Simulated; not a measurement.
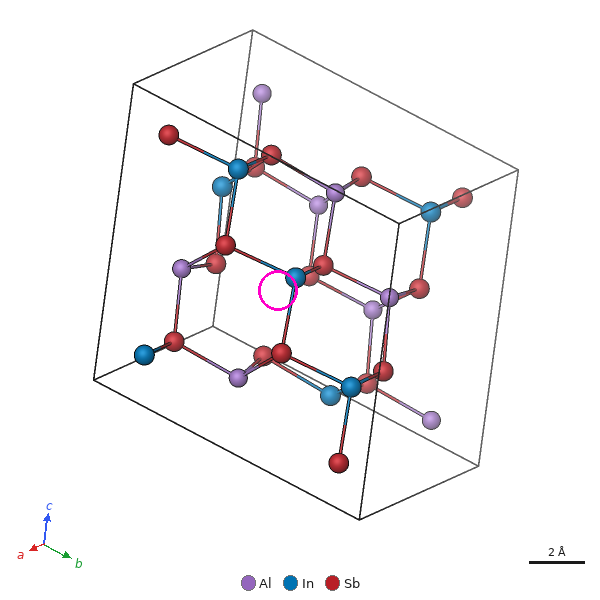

This ball-and-stick model is shown slightly off an axis. Thin lines show the supercell, with boundary atoms drawn in all their periodic places. The host is AlInSb2, in a cell of 32 sites, and the cell carries a charge of -2. A ring marks the defect's site.

Name the defect and give its surroundings.

Answer. An indium vacancy. Around the empty site lie four Sb at about 2.5 Å.

The numbers come from an electronic-structure code, DFT PBE, scalar-relativistic, plane waves, PAW, using a basis cut at 420 eV, Brillouin-zone sampling on a 2×2×2 mesh, Gaussian smearing of 0.02 eV, collinear spins.

Does a spin moment come with the defect?

Answer. Yes, 1.0 μB in the cell.

The atoms were relaxed in the host's cell with the program, DFT PBE, scalar-relativistic, plane waves, PAW.

Time and hardware: the PBE relaxation behind this (31 atoms in its input) took 79 s on 4 threads of AMD EPYC 9R45 (Zen 5), with a peak memory of 4.6 GiB. The machine was shared with other jobs. The program was a development build.
